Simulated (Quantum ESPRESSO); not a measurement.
# Zone-centre vibrations of CdSe

Cadmoselite (CdSe), hexagonal, space group P6₃mc (No. 186), a = 4.247 Å and c = 6.943 Å. Zone-centre modes computed with LDA in Quantum ESPRESSO (a plane-wave cutoff of 544 eV and 10 × 10 × 4 k-points), at the computed lattice constants. Each line is drawn with a width of 4 cm⁻¹, chosen for the plot; the lines are those of transverse modes, and the longitudinal ones of polar modes lie higher.

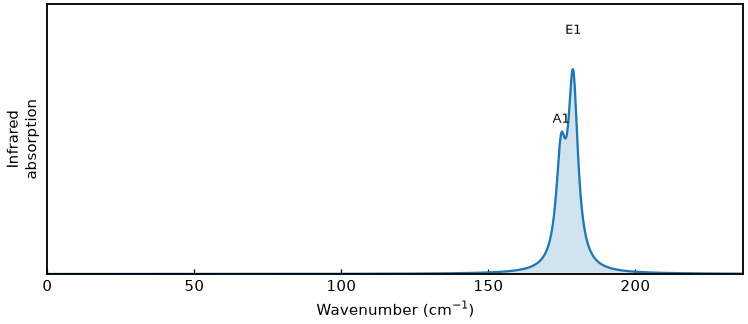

Of the 12 modes at the zone centre three are acoustic. The other 9 lie at six frequencies. The strongest infrared line is the E1 one at 178.8 cm⁻¹.

Measured cost of this study's runs, whether or not they are used above (LDA, CdSe, 4 atoms, k-mesh 10×10×4, cutoff 40 Ry), on shared hosts:

| program | run | hardware | wall time |
| --- | --- | --- | --- |
| Quantum ESPRESSO's pw.x | SCF | 8 MPI ranks of Arm Neoverse V2 | 13 s |
| Quantum ESPRESSO's ph.x | phonons by linear response | 8 MPI ranks of Arm Neoverse V2 | 7.5 min |
| Quantum ESPRESSO's dynmat.x | zone-centre modes, IR and Raman | 1 thread of Arm Neoverse V2 | 0.46 s |

Each time is that of one step. Some steps read the files of earlier runs, which need not all be listed here.

[This study's Quantum ESPRESSO runs used version 7.5.]
